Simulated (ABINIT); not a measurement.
# RbCl (Fm-3m): one start, several treatments of the self-energy, part 2 of 2

Aim: compare treatments of exchange, screening and correlation for the gap of RbCl (Fm-3m).

ABINIT 10.8.3; PBE and many-body steps on it, plane waves. Known limits of the many-body steps: not at the basis limit; no spin-orbit coupling.

So far. Step 5 (G0W0, Hybertsen-Louie plasmon pole): Against G0W0 in ABINIT (4×4×4 mesh, 609 bands, screening to 304.8 eV, Godby-Needs plasmon pole), the gap moves by +0.412 eV. Step 6 (G0W0, von der Linden-Horsch plasmon pole): Against G0W0 in ABINIT (4×4×4 mesh, 609 bands, screening to 304.8 eV, Godby-Needs plasmon pole), the gap moves by +0.358 eV.

### 7. G0W0, Engel-Farid plasmon pole

Level of this step: G0W0 on PBE, plane waves, norm-conserving pseudopotentials (ABINIT).

Input file run.abi:

```
acell 3*1.0 Angstrom
rprim 
  -0.000000000000 3.289500000000 3.289500000000
  3.289500000000 -0.000000000000 3.289500000000
  3.289500000000 3.289500000000 -0.000000000000
ntypat 2
znucl 37 17
natom 2
typat 1 2
xred 
  0.000000000000 0.000000000000 0.000000000000
  0.500000000000 0.500000000000 0.500000000000
pp_dirpath "pseudos"
pseudos "Rb.upf, Cl.upf"
ecut 25
ngkpt 4 4 4
nshiftk 1
shiftk 0 0 0
kptopt 1
chksymbreak 0
istwfk *1
occopt 1
irdwfk 1
optdriver 4
nband 609
gwcalctyp 0
ecutsigx 25
symsigma 1
nkptgw 1
kptgw 
  0.0000000000 0.0000000000 0.0000000000
bdgw 
  6 12
ecuteps 11.2
irdscr 1
ppmodel 4
indata_prefix "in"
outdata_prefix "out"
tmpdata_prefix "tmp"
```

Launch:

```console
$ OMP_NUM_THREADS=1 mpirun -n 4 abinit run.abi > log
```

The log of the run:

```text
.Version 10.8.3 of ABINIT. v10.8.2 released Aug 2026.

 Symmetries : space group Fm -3 m (#225); Bravais cF (face-center cubic)
[... echo of the input left out ...]
== DATASET  1 ==================================================================
-   mpi_nproc: 4, omp_nthreads: 1 (-1 if OMP is not activated)

--- !DatasetInfo
iteration_state: {dtset: 1, }
dimensions: {natom: 2, nkpt: 8, mband: 609, nsppol: 1, nspinor: 1, nspden: 1, mpw: 2884, }
cutoff_energies: {ecut:  25.0, pawecutdg:  -1.0, }
[...]
10   6.578  -7.734  -3.429  -3.103   0.878  -0.139  -6.679   1.055   7.633
       11   6.578  -7.734  -3.429  -3.103   0.878  -0.139  -6.679   1.055   7.633
       12   6.578  -7.734  -3.429  -3.103   0.878  -0.139  -6.679   1.055   7.633

== END DATASET(S) ==============================================================
================================================================================

 -outvars: echo values of variables after computation  --------
           etotal      0.0000000000E+00
            nband         609
             nkpt           8
          spgroup         225
 [... the other variables as echoed above ...]

 Calculation completed.
```

Elapsed: 1.8 min, on 4 MPI ranks of Arm Neoverse V1, shared host; peak memory 4.8 GiB; 7.2 min of CPU time.

Numbers from this step:

```
G0W0 gap on the points computed              : 8.171 eV
starting gap on the mesh                     : 5.003 eV
k of the valence top                         : 0, 0, 0
k of the conduction bottom                   : 0, 0, 0
least direct G0W0 gap on the computed points : 8.171 eV
```

Against G0W0 in ABINIT (4×4×4 mesh, 609 bands, screening to 304.8 eV, Godby-Needs plasmon pole), the gap moves by +0.234 eV.

### 8. One-shot Hartree-Fock

This step: one-shot Hartree-Fock on PBE, plane waves, norm-conserving pseudopotentials.

Changes to run.abi since step 7:

```diff
@@ -24,4 +24,4 @@
 optdriver 4
-nband 609
-gwcalctyp 0
+nband 12
+gwcalctyp 5
 ecutsigx 25
@@ -33,5 +33,4 @@
   6 12
-ecuteps 11.2
-irdscr 1
-ppmodel 4
+ixc_sigma 40
+fftgw 31
 indata_prefix "in"
```

The log of the run:

```text
.Version 10.8.3 of ABINIT. v10.8.2 released Aug 2026.

 Symmetries : space group Fm -3 m (#225); Bravais cF (face-center cubic)
[... echo of the input left out ...]
== DATASET  1 ==================================================================
-   mpi_nproc: 4, omp_nthreads: 1 (-1 if OMP is not activated)

--- !DatasetInfo
iteration_state: {dtset: 1, }
dimensions: {natom: 2, nkpt: 8, mband: 12, nsppol: 1, nspinor: 1, nspden: 1, mpw: 2884, }
cutoff_energies: {ecut:  25.0, pawecutdg:  -1.0, }
[...]
10   6.578  -7.734  -3.429   0.000   1.000   0.000  -3.429   4.305  10.883
       11   6.578  -7.734  -3.429   0.000   1.000   0.000  -3.429   4.305  10.883
       12   6.578  -7.734  -3.429   0.000   1.000   0.000  -3.429   4.305  10.883

== END DATASET(S) ==============================================================
================================================================================

 -outvars: echo values of variables after computation  --------
           etotal      0.0000000000E+00
            nband          12
             nkpt           8
          spgroup         225
 [... the other variables as echoed above ...]

 Calculation completed.
```

It took 2.5 s on 4 MPI ranks; peak memory 0.14 GiB.

This step gave:

| Item | Value |
| --- | --- |
| quasiparticle gap on the points computed | 13.12 eV |
| starting gap on the mesh | 5.003 eV |
| k of the valence top | 0, 0, 0 |
| k of the conduction bottom | 0, 0, 0 |
| least direct quasiparticle gap on the computed points | 13.12 eV |

Against G0W0 in ABINIT (4×4×4 mesh, 609 bands, screening to 304.8 eV, Godby-Needs plasmon pole), the gap moves by +5.179 eV.

### 9. Screening, 4×4×4 mesh, 609 bands, screening to 304.8 eV

This step: RPA screening on PBE, plane waves, norm-conserving pseudopotentials.

Changes to run.abi since step 8:

```diff
@@ -23,14 +23,14 @@
 irdwfk 1
-optdriver 4
-nband 12
-gwcalctyp 5
-ecutsigx 25
-symsigma 1
-nkptgw 1
-kptgw 
-  0.0000000000 0.0000000000 0.0000000000
-bdgw 
-  6 12
-ixc_sigma 40
-fftgw 31
+optdriver 3
+nband 609
+ecuteps 11.2
+inclvkb 2
+awtr 1
+symchi 1
+gwcalctyp 2
+nfreqre 16
+freqremax 40 eV
+nfreqim 8
+spmeth 1
+nomegasf 120
 indata_prefix "in"
```

The log of the run:

```text
.Version 10.8.3 of ABINIT. v10.8.2 released Aug 2026.

 Symmetries : space group Fm -3 m (#225); Bravais cF (face-center cubic)
[... echo of the input left out ...]
== DATASET  1 ==================================================================
-   mpi_nproc: 4, omp_nthreads: 1 (-1 if OMP is not activated)

--- !DatasetInfo
iteration_state: {dtset: 1, }
dimensions: {natom: 2, nkpt: 8, mband: 609, nsppol: 1, nspinor: 1, nspden: 1, mpw: 2884, }
cutoff_energies: {ecut:  25.0, pawecutdg:  -1.0, }
electrons: {nelect:   1.60000000E+01, charge:   0.00000000E+00, occopt:   1.00000000E+00, tsmear:   1.00000000E-02, }

 SCREENING: Calculation of the susceptibility and dielectric matrices

 Based on a program developped by R.W. Godby, V. Olevano, G. Onida, and L. Reining.
 Incorporated in ABINIT by V. Olevano, G.-M. Rignanese, and M. Torrent.
.Using double precision arithmetic ; gwpc =  8

[... cell and pseudopotentials left out ...]
--------------------------------------------------------------------------------

 ==== K-mesh for the wavefunctions ====
 Number of points in the irreducible wedge :     8
[... list of points left out ...]
 Together with 48 symmetry operations and time-reversal symmetry
 yields    64 points in the full Brillouin Zone.

 ==== Q-mesh for the screening function ====
 Number of points in the irreducible wedge :     8
[... list of points left out ...]
 Together with 48 symmetry operations and time-reversal symmetry
 yields    64 points in the full Brillouin Zone.

 setmesh: FFT mesh size selected  =    36x   36x   36
          total number of points  =        46656

 vcoul_init : cutoff-mode = AUXILIARY_FUNCTION
 q-points for optical limit:   1
     1)      0.000010    0.000020    0.000030

- screening: taking advantage of time-reversal symmetry
- Maximum band index for partially occupied states nbvw = 8
- Remaining bands to be divided among processors   nbcw = 601
- Number of bands treated by each node ~150

 Number of electrons calculated from density =   16.0000; Expected =   16.0000
 average of density, n =  0.033305
 r_s =    1.9281
 omega_plasma =   17.6038 [eV]

 calculating chi0 at frequencies [eV] :
  1    0.000000E+00    0.000000E+00
  2    2.666667E+00    0.000000E+00
  3    5.333333E+00    0.000000E+00
[...]
23    0.000000E+00    4.483392E+01
 24    0.000000E+00    6.312665E+01

--------------------------------------------------------------------------------
  q-point number  1        q = ( 0.000000, 0.000000, 0.000000) [r.l.u.]
--------------------------------------------------------------------------------
[... chi0 elements left out ...]
  [... further frequencies ...]

 No. of calculated frequencies >  15, stop printing
 For q-point:  0.000010 0.000020 0.000030
  dielectric constant =   2.2111
  dielectric constant without local fields =   2.6316

  Average fulfillment of the sum rule on Im[epsilon] for q-point    1 :     95.53  [%]
[... wings left out ...]
  q-point number  2        q = ( 0.250000, 0.000000, 0.000000) [r.l.u.]
--------------------------------------------------------------------------------
[... chi0 elements left out ...]
  [... further frequencies ...]

 No. of calculated frequencies >  15, stop printing
  Average fulfillment of the sum rule on Im[epsilon] for q-point    2 :     96.17  [%]

 [... 6 further q-points ...]
```

The job ended after 34 min (4 MPI ranks; peak memory 7.3 GiB; 2.3 h of CPU time).

This step gave:

```yaml
eps_infinity_with_local_fields_on_this_mesh_along_the_program_s_q_direction: 2.211
the_same_without_local_fields: 2.632
plasma_frequency: 17.60 eV
plane_waves_in_the_screening_matrix: 869
```

### 10. G0W0, contour deformation

This step: G0W0 on PBE, plane waves, norm-conserving pseudopotentials.

Changes to run.abi since step 9:

```diff
@@ -23,14 +23,15 @@
 irdwfk 1
-optdriver 3
+optdriver 4
 nband 609
+gwcalctyp 2
+ecutsigx 25
+symsigma 1
+nkptgw 1
+kptgw 
+  0.0000000000 0.0000000000 0.0000000000
+bdgw 
+  6 12
 ecuteps 11.2
-inclvkb 2
-awtr 1
-symchi 1
-gwcalctyp 2
-nfreqre 16
-freqremax 40 eV
-nfreqim 8
-spmeth 1
-nomegasf 120
+irdscr 1
+gwmem 01
 indata_prefix "in"
```

The log of the run:

```text
.Version 10.8.3 of ABINIT. v10.8.2 released Aug 2026.

 Symmetries : space group Fm -3 m (#225); Bravais cF (face-center cubic)
[... echo of the input left out ...]
== DATASET  1 ==================================================================
-   mpi_nproc: 4, omp_nthreads: 1 (-1 if OMP is not activated)

--- !DatasetInfo
iteration_state: {dtset: 1, }
dimensions: {natom: 2, nkpt: 8, mband: 609, nsppol: 1, nspinor: 1, nspden: 1, mpw: 2884, }
cutoff_energies: {ecut:  25.0, pawecutdg:  -1.0, }
[...]
7  -1.409 -14.024 -18.548   1.649   0.788  -0.269 -16.289  -2.265  -3.674
[...]
12   6.578  -7.734  -3.429  -2.972   0.860  -0.163  -6.588   1.146   7.724
       12   0.000   0.000   0.000  -0.001   0.000   0.000  -0.001  -0.001  -0.001

== END DATASET(S) ==============================================================
================================================================================

 -outvars: echo values of variables after computation  --------
           etotal      0.0000000000E+00
            nband         609
             nkpt           8
          spgroup         225
 [... the other variables as echoed above ...]

 Calculation completed.
```

Run time: 2.5 min. Hardware: 4 MPI ranks; peak memory 5.1 GiB; 10 min of CPU time.

Numbers from this step:

| Item | Value |
| --- | --- |
| G0W0 gap on the points computed | 7.843 eV |
| starting gap on the mesh | 5.003 eV |
| k of the valence top | 0, 0, 0 |
| k of the conduction bottom | 0, 0, 0 |
| least direct G0W0 gap on the computed points | 7.843 eV |

Against G0W0 in ABINIT (4×4×4 mesh, 609 bands, screening to 304.8 eV, Godby-Needs plasmon pole), the gap moves by −0.094 eV.

### 11. The runs together

Times are wall times on 4 MPI ranks of Arm Neoverse V1, shared host, good to a factor of about two. A run's time includes the screening step that it read.

```
                                     run   mesh  bands  screening cutoff (eV)  DFT gap (eV)  gap on the mesh (eV)  direct (eV)  ε∞ used    time
          G0W0, Godby-Needs plasmon pole  4×4×4    609                  304.8         5.003                 7.937        7.937     2.19  15 min
      G0W0, Hybertsen-Louie plasmon pole  4×4×4    609                  304.8         5.003                 8.349        8.349     2.19  14 min
G0W0, von der Linden-Horsch plasmon pole  4×4×4    609                  304.8         5.003                 8.295        8.295     2.19  12 min
          G0W0, Engel-Farid plasmon pole  4×4×4    609                  304.8         5.003                 8.171        8.171     2.19  12 min
                   one-shot Hartree-Fock  4×4×4      -                      -         5.003                13.116       13.116        -   2.5 s
               G0W0, contour deformation  4×4×4    609                  304.8         5.003                 7.843        7.843     2.21  36 min
```

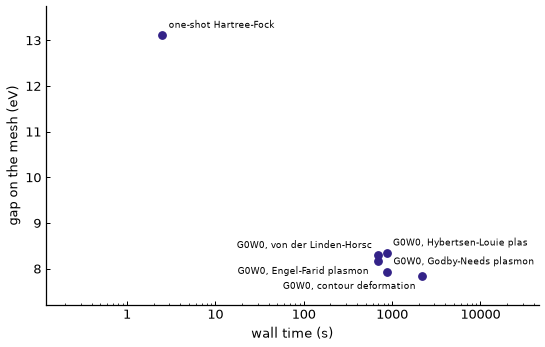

Result against wall time.

### 12. What came out

```json
{
 "G0W0, Godby-Needs plasmon pole": "7.937 eV",
 "G0W0, Hybertsen-Louie plasmon pole": "8.349 eV",
 "G0W0, von der Linden-Horsch plasmon pole": "8.295 eV",
 "G0W0, Engel-Farid plasmon pole": "8.171 eV",
 "one-shot Hartree-Fock": "13.116 eV",
 "G0W0, contour deformation": "7.843 eV",
 "known limits": "not at the basis limit; no spin-orbit coupling"
}
```

What this shows: G0W0, Hybertsen-Louie plasmon pole: +0.412 eV against G0W0, Godby-Needs plasmon pole. G0W0, von der Linden-Horsch plasmon pole: +0.358 eV against G0W0, Godby-Needs plasmon pole. G0W0, Engel-Farid plasmon pole: +0.234 eV against G0W0, Godby-Needs plasmon pole. One-shot Hartree-Fock: +5.179 eV against G0W0, Godby-Needs plasmon pole. G0W0, contour deformation: −0.094 eV against G0W0, Godby-Needs plasmon pole. Bare exchange alone opens the gap to 13.12 eV; against G0W0, correlation takes back 5.18 eV. Bands and cutoff are finite, so the gap is not at the basis limit. The miss can reach some tenths of an eV and take either sign; the mesh is an error of its own. In the G0W0 runs levels were corrected at 1 k point alone, so a gap called «on the mesh» is the least over those, and an edge elsewhere would be missed. The many-body steps are scalar-relativistic: spin-orbit coupling is not in them.

[Paths, hosts, dates, memory and timing lines, banners, echoed tables and standing remarks are left out of the program output.]

[Logs are printed without paths, hosts, clocks, repeated set-up lines and the standing remarks that a program may print on its own settings, such as how far it seeks lower states.]

[Runs of the session that timed out or met a known fault of the program may be left out.]

[Hosts, paths, dates, database ids (printed as entryN), source tags and the programs' standing remarks are cut or masked in the printed files.]

[G0W0 gaps are taken among the corrected bands and points alone; a level outside them can change the order at an edge.]

[Where the unnamed code stands beside ABINIT at settings called matched, ABINIT's density can come from a denser mesh and the files from another edition; pairs whose starting gaps differed by over 0.03 eV were left out, so agreement reads better than it is.]
